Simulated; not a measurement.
## TbZn with antiparallel moments: unfolded bands

Aim: the bands of TbZn with antiparallel moments unfolded onto the small cell's zone, to see what the magnetic order does to them. Spin–orbit coupling is left out of the bands unless a step names it.

Calculated with an electronic-structure code; DFT, LDA+U, plane-wave PAW, default files, scalar-relativistic.

In doubt: a part-filled 4f shell, where there is one, can sit in one of many states, so energies may not be the lowest and differences between runs may mislead; derivatives with an open 4f shell can jump between states, which bears on forces and vibrations.

### Step 1. Starting point

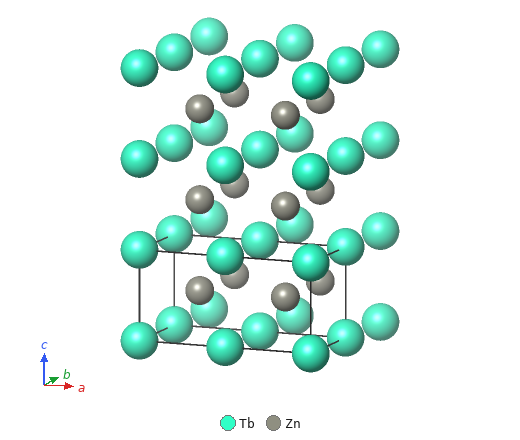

The starting structure, seen slightly off an axis (terbium teal, zinc grey). 1×2×3 cells are drawn. Some periodic images of atoms are drawn too.

### Step 2. Effective bands

The supercell folds the bands of 2 small cells together. Projecting each state on the small cell's wave vectors undoes that and gives the initial-state part of what angle-resolved photoemission maps, without matrix elements.

Contents of input.yaml:

```yaml
crystal:
  lattice:
    - [7.132, 0.0, 0.0]
    - [0.0, 3.566, 0.0]
    - [0.0, 0.0, 3.566]
  atoms:
    - { symbol: Tb, position: [0.0, 0.0, 0.0], spin: 6.0 }
    - { symbol: Tb, position: [0.5, 0.0, 0.0], spin: -6.0 }
    - { symbol: Zn, position: [0.25, 0.5, 0.5] }
    - { symbol: Zn, position: [0.75, 0.5, 0.5] }
magnetization:
  spin_polarized: true
kpoints:
  mp_grid: { grid: [4, 8, 8] }
scf:
  occupations: { method: fermi_dirac, width: 0.05 }
  n_extra_bands: 10
hamiltonian:
  xc: lda
  pseudopotentials: { kind: paw }
  hubbard: [{ species: Tb, l: f, u_eff: 6 }]
output:
  forces: true
  stress: true
  dos:
    projected: true
    de: 0.05
    e_range: [-30, 12]
    method: { smearing: { sigma: 0.1, scheme: gaussian } }
  eigenstates:
    kpoints:
      - [0.0, 0.0, 0.0]
      - [0.0, 0.08333333, 0.0]
      - [0.0, 0.16666667, 0.0]
      - [0.0, 0.25, 0.0]
      - [0.0, 0.33333333, 0.0]
      - [0.0, 0.41666667, 0.0]
      # [... 33 more points ...]
      - [0.0, 0.5, 0.16666667]
      - [0.0, 0.5, 0.08333333]
    e_range: [-9.0, 4.0]
    unfold: { supercell_matrix: [[2, 0, 0], [0, 1, 0], [0, 0, 1]] }
```

Launch:

```console
dft run input.yaml --threads 2 --pin off --max-ram 6144MiB --backend cpu --events-out ev --progress --plain --runs-dir out
```

Numbers of over 12 decimals in the logs are rounded to 6 here.

What it wrote:

```text
Tb: projections on atomic orbitals take those of the free atom [Kr 4d10] 4f9 5s2 5p6 5d0 6s2, of charge +0.00 (hamiltonian.pseudopotentials.projection_atoms); the dataset's partial waves leave at most 4.5e-4 of an orbital's norm unspanned inside its sphere
Zn: projections on atomic orbitals take those of the free atom [Ar] 3d10 4s2, of charge +0.00 (hamiltonian.pseudopotentials.projection_atoms); the dataset's partial waves leave at most 6.8e-7 of an orbital's norm unspanned inside its sphere
scf.n_extra_bands = 10 over 31 filled bands (N_el = 62.0): the run solves 41 bands
Engine: dft, aarch64-unknown-linux-gnu
Pseudopotentials: kind: paw
Pseudopotential: Tb, paw, valence charge 19, recommended cutoff 420 eV (normal), Tb.paw
Pseudopotential: Zn, paw, valence charge 12, recommended cutoff 420 eV (normal), Zn.paw
Functional definition: SPW92
  exchange = slater_x
  correlation = pw_c
Crystal: 4 atoms, lattice volume = 90.693 Å³
Basis set: ecut = 420 eV, 1779 PW (Γ)
Bands: 45, of which v1, the nominal top of the filled ones, is band 31 counted from 1 (30 counted from 0)
Symmetry: 16 space group operations
Space group: P4/mmm (ITA 123), of the structure as read, at distance tolerance 4.5e-5 Å
Magnetic group: BNS 123.348 (UNI 1008), of the structure as read, at distance tolerance 4.5e-5 Å
k-points: 45 of 256
Non-local potential: Tb, projectors of the file, l = 0: 3, l = 1: 2, l = 2: 2, l = 3: 3
Non-local potential: Zn, projectors of the file, l = 0: 2, l = 1: 2, l = 2: 3, l = 3: 1
PAW form: soft (Blöchl's): semilocal exchange-correlation on the pseudo side does not see the compensation charge
PAW frozen core: Tb, regenerated for the run's functional, and the local potential with it (the file was generated under x = pbe(κ = 0.804, μ = 0.219515), c = pbe(β = 0.066725))
PAW frozen core: Zn, regenerated for the run's functional, and the local potential with it (the file was generated under x = pbe(κ = 0.804, μ = 0.219515), c = pbe(β = 0.066725))
PAW one-centre angular grid: Tb, 590 points (default); XC on 64 Gauss nodes
PAW one-centre angular grid: Zn, 590 points (default); XC on 64 Gauss nodes
Initial density: superposition of atomic densities (chi_scale 0.1, normalization cell)
Starting magnetic order: antiferromagnet; a translation exchanges its spin sublattices: spin-degenerate at every k-point
Initial wavefunctions: pseudopotential atomic-orbital guess
Functional: x = slater, c = lda
SCF iter   1: F=—  HF=-25958.776324 eV  |F-HF|=—  |Δ(HF+E_count)|=         —  Δρ=5.44e-2 (↑5.44e-2 ↓5.44e-2)  dr2=4.50e0  dr2_m=1.12e0  M=-0.001 μB ∫|m|=12.514 μB  β_m=0.30  ethr=3.10e-3  ⟨swp⟩=5.9  Hψ=15901  notcnv=0  defer=10
preconditioner: auto → Kerker (q_TF=auto, 2.561 Å⁻¹)  [metal: Δε(μ)=0.016 eV  Ē_g=9.938 eV  σ=0.050 eV  W_gap=0.08  n_scr=28 (ndim 8)  ℏωp=29.7 eV  f_vac=0.000  D(μ)=3.78/eV (n_scr^D=38)]
spin=Collinear: Kerker preconditioning applied to the charge; magnetization (m = ρ↑ − ρ↓) channel mixes plain (no charge-response kernel on spin).
SCF iter   2: F=—  HF=-25959.084044 eV  |F-HF|=—  |Δ(HF+E_count)|=   3.08e-1  Δρ=3.83e-2 (↑3.83e-2 ↓3.83e-2)  dr2=1.77e0  dr2_m=7.69e-1  M=-0.000 μB ∫|m|=12.634 μB  β_m=0.62  ethr=3.10e-3  ⟨swp⟩=2.0  Hψ=7438  notcnv=0
SCF iter   3: F=—  HF=-25960.186157 eV  |F-HF|=—  |Δ(HF+E_count)|=    1.10e0  Δρ=1.71e-2 (↑1.71e-2 ↓1.71e-2)  dr2=7.27e-1  dr2_m=1.22e-2  M=-0.000 μB ∫|m|=12.804 μB  β_m=0.56  ethr=2.86e-3  ⟨swp⟩=2.2  Hψ=7504  notcnv=0
SCF iter   4: F=—  HF=-25959.832588 eV  |F-HF|=—  |Δ(HF+E_count)|=   3.54e-1  Δρ=5.22e-3 (↑5.21e-3 ↓5.22e-3)  dr2=4.10e-2  dr2_m=6.23e-3  M=-0.000 μB ∫|m|=12.842 μB  β_m=0.51  ethr=1.17e-3  ⟨swp⟩=3.1  Hψ=7788  notcnv=0
SCF iter   5: F=—  HF=-25959.853519 eV  |F-HF|=—  |Δ(HF+E_count)|=   2.09e-2  Δρ=2.01e-3 (↑2.00e-3 ↓2.01e-3)  dr2=1.16e-2  dr2_m=3.36e-4  M=-0.000 μB ∫|m|=12.835 μB  β_m=0.75  ethr=6.62e-5  ⟨swp⟩=2.1  Hψ=7529  notcnv=0
SCF iter   6: F=—  HF=-25959.862015 eV  |F-HF|=—  |Δ(HF+E_count)|=   8.50e-3  Δρ=7.46e-4 (↑7.41e-4 ↓7.46e-4)  dr2=4.98e-4  dr2_m=3.45e-4  M=0.000 μB ∫|m|=12.841 μB  β_m=0.88  ethr=1.86e-5  ⟨swp⟩=2.0  Hψ=8084  notcnv=0
SCF iter   7: F=—  HF=-25959.862771 eV  |F-HF|=—  |Δ(HF+E_count)|=   7.56e-4  Δρ=2.38e-4 (↑2.36e-4 ↓2.38e-4)  dr2=5.43e-5  dr2_m=3.35e-5  M=-0.000 μB ∫|m|=12.842 μB  β_m=0.81  ethr=8.03e-7  ⟨swp⟩=2.0  Hψ=7215  notcnv=0
Bands: 41, of which v1, the nominal top of the filled ones, is band 31 counted from 1 (30 counted from 0)
Initial density: handed on by an earlier stage of this run
SCF iter   1: F=—  HF=-25959.901950 eV  |F-HF|=—  |Δ(HF+E_count)|=         —  Δρ=1.36e-2 (↑1.36e-2 ↓1.36e-2)  dr2=5.11e-2  dr2_m=7.80e-2  M=-0.000 μB ∫|m|=12.863 μB  ethr=1.61e-6  ⟨swp⟩=8.2  Hψ=20640  notcnv=0  defer=155
preconditioner: auto → Kerker (q_TF=auto, 2.561 Å⁻¹)  [metal: Δε(μ)=0.034 eV  Ē_g=10.103 eV  σ=0.050 eV  W_gap=0.17  n_scr=28 (ndim 8)  ℏωp=29.7 eV  f_vac=0.000  D(μ)=3.54/eV (n_scr^D=38)]
spin=Collinear: Kerker preconditioning applied to the charge; magnetization (m = ρ↑ − ρ↓) channel mixes plain (no charge-response kernel on spin).
SCF iter   2: F=—  HF=-25959.913544 eV  |F-HF|=—  |Δ(HF+E_count)|=   1.16e-2  Δρ=6.43e-4 (↑6.43e-4 ↓6.42e-4)  dr2=4.21e-4  dr2_m=8.43e-5  M=0.000 μB ∫|m|=12.869 μB  β_m=0.30  ethr=1.61e-6  ⟨swp⟩=4.2  Hψ=13670  notcnv=0
SCF iter   3: F=—  HF=-25959.913451 eV  |F-HF|=—  |Δ(HF+E_count)|=   9.32e-5  Δρ=4.41e-4 (↑4.41e-4 ↓4.41e-4)  dr2=1.69e-4  dr2_m=4.35e-5  M=0.000 μB ∫|m|=12.869 μB  β_m=0.50  ethr=6.79e-7  ⟨swp⟩=2.4  Hψ=6774  notcnv=0
SCF iter   4: F=—  HF=-25959.913417 eV  |F-HF|=—  |Δ(HF+E_count)|=   3.37e-5  Δρ=1.52e-4 (↑1.51e-4 ↓1.52e-4)  dr2=3.50e-5  dr2_m=3.98e-6  M=0.000 μB ∫|m|=12.869 μB  β_m=0.51  ethr=2.73e-7  ⟨swp⟩=2.2  Hψ=5455  notcnv=0
SCF iter   5: F=—  HF=-25959.913408 eV  |F-HF|=—  |Δ(HF+E_count)|=   9.49e-6  Δρ=2.39e-5 (↑2.36e-5 ↓2.39e-5)  dr2=2.04e-6  dr2_m=1.02e-8  M=0.000 μB ∫|m|=12.869 μB  β_m=0.52  ethr=5.65e-8  ⟨swp⟩=2.0  Hψ=4982  notcnv=0
SCF iter   6: F=—  HF=-25959.913408 eV  |F-HF|=—  |Δ(HF+E_count)|=   2.80e-7  Δρ=1.34e-5 (↑1.32e-5 ↓1.34e-5)  dr2=7.13e-7  dr2_m=7.47e-9  M=0.000 μB ∫|m|=12.869 μB  β_m=0.76  ethr=3.28e-9  ⟨swp⟩=2.0  Hψ=5903  notcnv=0
SCF iter   7: F=-25959.913408 eV  HF=-25959.913408 eV  |F-HF|=1.02e-8  |Δ(HF+E_count)|=   3.24e-8  Δρ=2.98e-6 (↑2.98e-6 ↓2.98e-6)  dr2=2.40e-8  dr2_m=5.25e-10  M=0.000 μB ∫|m|=12.869 μB  ethr=1.61e-10  ⟨swp⟩=8.0  Hψ=20554  notcnv=0
SCF 1 converged in 7 iterations: F = -25959.913408 eV  dr2 = 2.40e-8
  greatest PAW one-centre occupation: 0.996 electrons in one spin orbital (limit 2), on the Tb atom at site 1 (counted from 0), in its partial waves of l = 0
NSCF: frozen V_eff on 41 k-points
SCF converged after 14 iterations (7 of them in the search for the orbital order of the open f shells)
Magnetization: 0.0000 μB (31.0000 up, 31.0000 down)
Absolute magnetization: 12.8750 μB (∫|ρ↑−ρ↓|, with the PAW one-centre terms)
Spin contamination: 6.2368 ħ² per cell (⟨S²⟩ above its minimum at these occupations)
Per-site moments (μB) at R_I (Å): [(6.203261, 1.273902), (-6.203259, 1.273902), (2.862489652232795e-7, 1.273902), (2.8624896512274547e-7, 1.273902)]
Free energy (F): -25959.913408 eV
Harris-Foulkes:  -25959.913408 eV  (|F-HF|=1.02e-8)
Internal energy: -25959.880177 eV  (E = F + TS)
E sigma→0 (E₀):  -25959.896792 eV
Entropy (-TS):   -0.033231 eV (-8.308 meV/atom)
Fermi energy:    12.104468 eV
--- Per-component energies (eV) ---
  E_band       = 3.695459
  E_kinetic    = 979.427996
  E_local      = -8525.903426  (includes V_loc(G=0)·N_el)
  E_nonlocal   = 2539.750710
  E_hartree    = 3459.311129
  E_xc         = -652.641743
  E_vxc        = -523.848492  (∫ρ·V_xc dr)
  E_hubbard    = 0.305044  (on-site DFT+U / exact-exchange correction)
  E_vhub       = -47.308048  (the Hubbard potential's part of the band-sum identity)
  E_paw        = -16503.612797  (= ΣΔE_a)
  E_vpaw       = -1337.038955  (= ΣTr[D̂ρ^β])
  E_aug_tail   = -0.000772  (compensation charges beyond the density's cutoff)
  E_ewald      = -7262.485140
  E_core_change = 5.968825  (= ΣΔE_core)
  E_smearing   = -0.033231  (= −TS)
  E_closure    = -0.000000  (closes the sum)
  Σ components = -25959.913408   (vs F -25959.913408, Δ=0.00e0)
--- Forces (eV/Å), atoms counted from 1 ---
  atom   1  Tb     0.00000000     0.00000000     0.00000000
  atom   2  Tb     0.00000000    -0.00000000     0.00000000
  atom   3  Zn     0.00000030    -0.00000000     0.00000000
  atom   4  Zn    -0.00000030     0.00000000     0.00000000
  max |Σ_I F_I| component: 3.94e-31 eV/Å
--- Stress (GPa, compression-positive) ---
       -5.003140      -0.000000       0.000000
       -0.000000      -5.664376       0.000000
        0.000000       0.000000      -5.664376
  P = ⅓ Tr σ = -5.4440 GPa (-54.440 kbar)
--- Band table (eV; the first three rows and the last of 90) ---
  k-point 0 ↑: bands = [... 27 lower, 8.1525, 8.6042, 11.6821, 11.9118, 12.6713, 13.4804, 13.4804, 13.7650, ... 6 higher]
  k-point 1 ↑: bands = [... 27 lower, 8.1172, 8.9280, 11.7336, 11.9522, 12.8105, 13.2222, 13.6517, 13.7652, ... 6 higher]
  k-point 2 ↑: bands = [... 27 lower, 8.0410, 9.7940, 11.2735, 12.0804, 12.7512, 13.1211, 13.7601, 13.7751, ... 6 higher]
  k-point 44 ↓: bands = [... 27 lower, 8.7232, 10.8235, 10.8235, 11.0233, 11.0233, 13.4267, 13.7969, 13.7969, ... 6 higher]
Occupation matrices written to <dir>
```

It took 60 s on 2 threads of Arm Neoverse V1, shared host; peak memory 0.61 GiB.

This step gave:

* free energy: -25959.9134 eV
* energy at zero smearing: -25959.8968 eV
* smearing term TS: 0.03323 eV
* Fermi energy: 12.10 eV
* absolute magnetization: 12.87 μB
* site moments: 6.203, -6.203, 2.86e-7, 2.86e-7 μB
* symmetry operations: 16
* pressure: -5.444 GPa
* zero of energy: Fermi level
* share of occupied states in no projected shell: 0.0085 of the occupied states in the window
* DOS at the Fermi level: 4.036 states/eV/cell

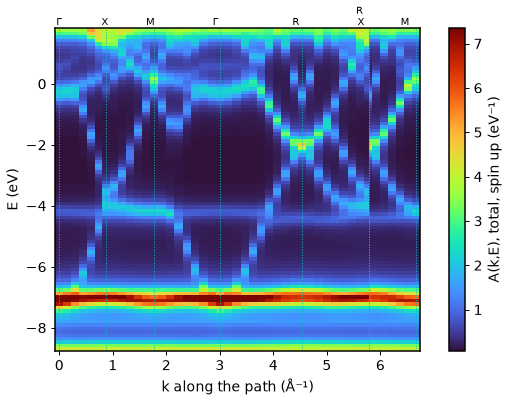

A(k,E), total, spin up over k along the path and E. Zero: Fermi level.

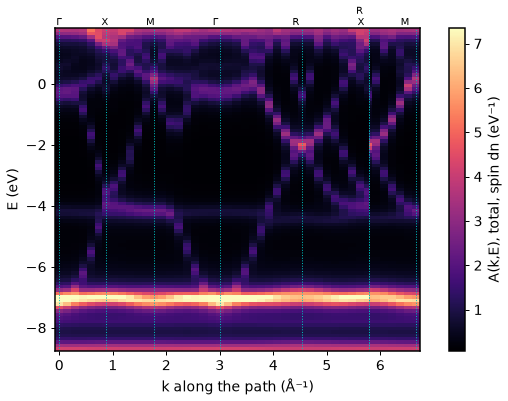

A(k,E), total, spin dn over k along the path and E. Zero: Fermi level.

Peaks of A(k,E) at the labelled points: for each region the eleven nearest the zero at most, each over 6 % of that point's highest, and the highest may be left out; weight and spread sum the levels within three half widths or 0.3 eV, so near peaks share levels. Peaks of the spectral function:

| point | weight on | E (eV) | A (1/eV) | weight near the peak | rms spread of levels (eV) |
| --- | --- | --- | --- | --- | --- |
| Γ | total | -7.08 | 16.13 | 12.1 | 0.093 |
| Γ | total | -4.18 | 1.724 | 1.001 | 0.021 |
| Γ | total | -0.24 | 4.429 | 3.445 | 0.113 |
| Γ | total | 0.56 | 1.427 | 0.543 | 0 |
| Γ | total | 1.84 | 7.443 | 6.047 | 0.12 |
| X | total | -7.76 | 3.145 | 1.049 | 0.011 |
| X | total | -7.02 | 15.23 | 9.895 | 0.047 |
| X | total | -3.96 | 4.399 | 5.008 | 0.278 |
| X | total | -3.54 | 3.969 | 3.982 | 0.217 |
| X | total | -0.14 | 1.554 | 0.739 | 0.073 |
| X | total | 0.5 | 2.732 | 1.345 | 0.057 |
| X | total | 1.42 | 8.116 | 9.887 | 0.249 |
| X | total | 1.76 | 8.125 | 9.887 | 0.249 |
| M | total | -7.12 | 13.58 | 10.11 | 0.118 |
| M | total | -4.18 | 4.674 | 2.985 | 0.043 |
| M | total | 0.16 | 7.336 | 5.957 | 0.185 |
| R | total | -7.78 | 3.059 | 1.033 | 0.003 |
| R | total | -7.04 | 12.94 | 10 | 0.109 |
| R | total | -4.4 | 1.77 | 0.989 | 0.024 |
| R | total | -2.02 | 9.58 | 5.979 | 0.013 |
| R | total | -0.36 | 3.412 | 2.038 | 0.078 |
| R | total | 1.76 | 6.398 | 5.973 | 0.149 |

The DOS has structure finer than the step of the table below, so its rows give means over 2 eV, whole bins alone (the curve runs from -25.4 to 1.57 eV). Peaks (eV: height): total -23.4: 16.7, -21.5: 16.3, -8.7: 33.6, -7.0: 76.2; Zn 3d -7.0: 74.6; Tb 4f -8.7: 33.4, -7.8: 8.50, -4.2: 5.65; Tb 5d -1.1: 3.68, -0.2: 3.42, 0.1: 4.28, 1.2: 3.57; Zn 4s -4.9: 0.620, -4.5: 0.979, -4.0: 1.70, 1.4: 0.430.

* holds the states left over by the projection beside any projected weight of its own, shared among the starred shells. DOS against E, zero at the Fermi level; means over each step; 7 of 9 lines; values in states/eV/cell:

| E (eV) | total | Zn 3d | Tb 4f | Tb 5d | Zn 4s | Tb 6s | Tb 6p* |
| --- | --- | --- | --- | --- | --- | --- | --- |
| -24 | 3.00 | 0.00156 | 6.3e-4 | 0.0222 | 0.00792 | 0.00634 | 0 |
| -22 | 3.00 | 0.00220 | 5.9e-4 | 0.0268 | 0.00947 | 0.00810 | 0 |
| -20 | 2.0e-4 | 0 | 0 | 0 | 0 | 0 | 0 |
| -18 | 0 | 0 | 0 | 0 | 0 | 0 | 0 |
| -16 | 0 | 0 | 0 | 0 | 0 | 0 | 0 |
| -14 | 0 | 0 | 0 | 0 | 0 | 0 | 0 |
| -12 | 0 | 0 | 0 | 0 | 0 | 0 | 0 |
| -10 | 0.115 | 1.7e-4 | 0.114 | 1.3e-5 | 2.9e-6 | 2.6e-5 | 2.7e-4 |
| -8 | 13.2 | 6.22 | 6.84 | 0.0761 | 0.0102 | 0.0250 | 0.0190 |
| -6 | 4.19 | 3.64 | 0.0225 | 0.0947 | 0.188 | 0.234 | 0.0138 |
| -4 | 2.49 | 0.0387 | 0.994 | 0.711 | 0.561 | 0.153 | 0.0315 |
| -2 | 1.63 | 0.0184 | 0.01000 | 1.12 | 0.0679 | 0.324 | 0.0514 |
| 0 | 2.66 | 0.0298 | 0.0369 | 2.11 | 0.0906 | 0.0846 | 0.165 |

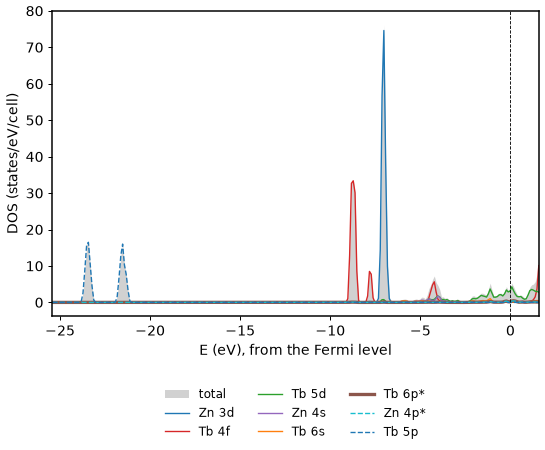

DOS against E.

Simulated valence spectra by photon energy, shown to 13 eV, since a deeper line would dwarf them at some energies; the 100 % can be that line's tail at the edge; this run's widths, added to any smearing of the DOS itself: Gaussian 0.1 eV, Lorentzian 0.2 eV plus 0.05 an eV of depth. The intensity by binding energy, zero at the Fermi level; values in % of the maximum within 13 eV:

| binding energy (eV) | 21.2 eV | 40.8 eV | 1486.7 eV | 5950 eV |
| --- | --- | --- | --- | --- |
| 0 | 60.4 | 10.4 | 3.36 | 17.5 |
| 2 | 41.8 | 7.81 | 3.21 | 19.5 |
| 4 | 48.7 | 16.2 | 16.7 | 45.4 |
| 6 | 12.2 | 9.86 | 8.30 | 17.5 |
| 8 | 23.7 | 27.2 | 37.0 | 38.3 |
| 10 | 4.49 | 5.47 | 7.83 | 9.66 |
| 12 | - | 1.53 | 1.55 | 4.16 |

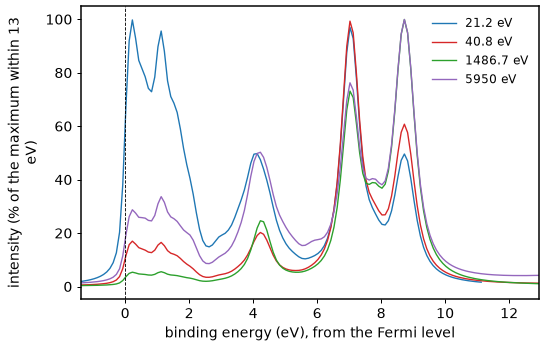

Intensity, plotted against binding energy.

Maxima picked by a test of local sharpness, so broad peaks and shoulders can be missing; peaks within 0.45 eV of a curve's cut are left out. Valence peaks, by row:

| photon energy (eV) | binding energy (eV) | height (% of the maximum within 13 eV) | main shell | its share (%) |
| --- | --- | --- | --- | --- |
| 21.2 | 8.7 | 49.62 | Tb 4f | 92.85 |
| 21.2 | 7.05 | 97.71 | Zn 3d | 86.02 |
| 21.2 | 4.1 | 50.07 | Tb 5d | 80.82 |
| 21.2 | 1.1 | 95.91 | Tb 5d | 98.44 |
| 21.2 | 0.2 | 100 | Tb 5d | 98.14 |
| 40.8 | 23.45 | 63.9 | Tb 5p | 99.61 |
| 40.8 | 21.55 | 67.64 | Tb 5p | 99.54 |
| 40.8 | 8.75 | 60.75 | Tb 4f | 94.62 |
| 40.8 | 7.05 | 100 | Zn 3d | 93.57 |
| 40.8 | 4.25 | 20.3 | Tb 4f | 61.13 |
| 40.8 | 1.1 | 16.58 | Tb 5d | 93.67 |
| 40.8 | 0.2 | 17.03 | Tb 5d | 94.75 |
| 1487 | 23.45 | 21.49 | Tb 5p | 99.27 |
| 1487 | 21.55 | 22.76 | Tb 5p | 99.13 |
| 1487 | 8.75 | 100 | Tb 4f | 97.84 |
| 1487 | 7.75 | 39.05 | Tb 4f | 72.8 |
| 1487 | 7.05 | 73.75 | Zn 3d | 88.7 |
| 1487 | 4.25 | 24.95 | Tb 4f | 84.68 |
| 1487 | 1.1 | 5.566 | Tb 5d | 75.7 |
| 1487 | 0.25 | 5.386 | Tb 5d | 80.88 |
| 5950 | 23.45 | 344.7 | Tb 5p | 99.82 |
| 5950 | 21.55 | 364.7 | Tb 5p | 99.78 |
| 5950 | 8.75 | 100 | Tb 4f | 95.92 |
| 5950 | 7.75 | 40.5 | Tb 4f | 68.83 |
| 5950 | 7.05 | 76.77 | Zn 3d | 80.6 |
| 5950 | 4.2 | 50.45 | Tb 4f | 39.55 |
| 5950 | 1.15 | 33.7 | Tb 5d | 69.3 |
| 5950 | 0.25 | 28.82 | Tb 5d | 84.33 |

The intensity, Zn L-alpha has structure finer than the step of the table below, so its rows give means over 2 eV, whole bins alone (the curve runs from -25.4 to 1.38 eV). Peaks (eV: height): -7.0: 99.8.

Shapes are the site's partial DOS without matrix elements, which overweights lines from ligand s bands. The intensity, Zn L-alpha by emission energy less the core level's binding energy, zero at the Fermi level; means over each step:

| emission energy less the core level's binding energy (eV) | intensity, Zn L-alpha (% of the unpolarised maximum) |
| --- | --- |
| -24 | 0.104 |
| -22 | 0.137 |
| -20 | 0.170 |
| -18 | 0.232 |
| -16 | 0.348 |
| -14 | 0.580 |
| -12 | 1.16 |
| -10 | 3.49 |
| -8 | 38.1 |
| -6 | 34.5 |
| -4 | 3.52 |
| -2 | 1.28 |
| 0 | 0.717 |

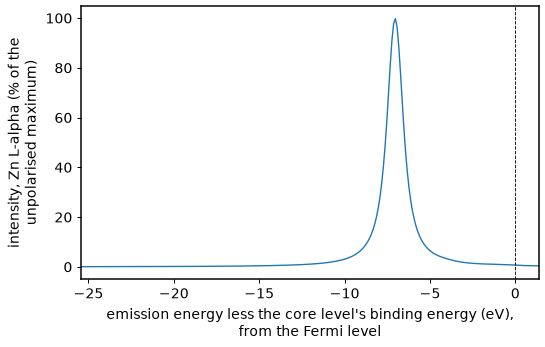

Intensity, Zn L-alpha, plotted against emission energy less the core level's binding energy.

Sums over each group's atoms; left-over states aren't shared out by site. Site centres, by row:

| group | element | shell | occupied states | centre of occupied part (eV) | centre up to the window's top (eV) |
| --- | --- | --- | --- | --- | --- |
| Tb1 | Tb | 6s | 1.595 | -3.905 | -3.007 |
| Tb1 | Tb | 5p | 11.82 | -22.49 | -22.49 |
| Tb1 | Tb | 5d | 6.316 | -2.314 | -1.071 |
| Tb1 | Tb | 4f | 15.99 | -8.033 | -6.689 |
| Zn3 | Zn | 4s | 1.766 | -4.601 | -3.956 |
| Zn3 | Zn | 3d | 19.88 | -7.014 | -6.998 |

[end of part 1 of 2]

[Logs are printed without paths, hosts, clocks, repeated set-up lines and the standing remarks that a program may print on its own settings, such as how far it seeks lower states.]

[Hosts, paths, dates, database ids (printed as entryN), source tags and the programs' standing remarks are cut or masked in the printed files.]

[Maps of the electrostatic potential energy from the program leave out the sawtooth potential of an applied field or a dipole correction, so their vacuum need not be flat; work functions include it.]
